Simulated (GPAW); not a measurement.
# Band structure of PbIF

A single layer of PbIF with a square cell, 5.9 Å from its lowest to its highest nuclei; a = 4.237 Å in the plane. The bands below were computed with LDA in GPAW (a plane-wave cutoff of 600 eV). Dots are the computed points. Zero is the top of the valence band.

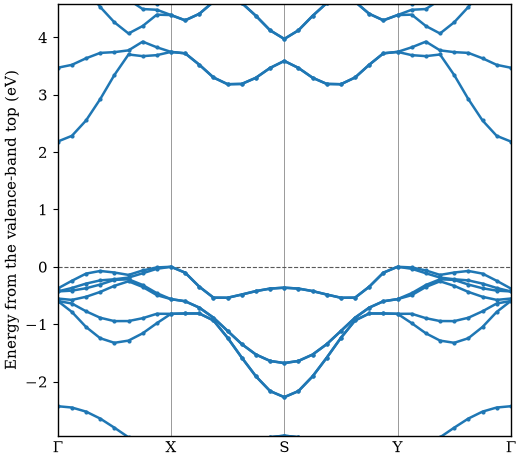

**Where on the path does the valence band peak?** At X and Y.

**Where does the lowest empty state lie?** At Γ.

**Is the gap on this path direct, and how large is it?** Indirect, 2.18 eV; the smallest vertical gap is 2.53 eV.

Gaps from LDA tend to fall short of measured ones, often by a third or more. Spin–orbit coupling is left out.

Wall times in the study that this comes from, which may hold more runs than are used here (GPAW, LDA, PbIF, 6 atoms, cutoff 600 eV), all on 8 MPI ranks of Arm Neoverse V2, shared host:

| run | k-mesh | wall time |
| --- | --- | --- |
| SCF | 8×8×1 | 19 s |
| bands | – | 28 s |

Each time is that of one step. Some steps read the files of earlier runs, which need not all be listed here.
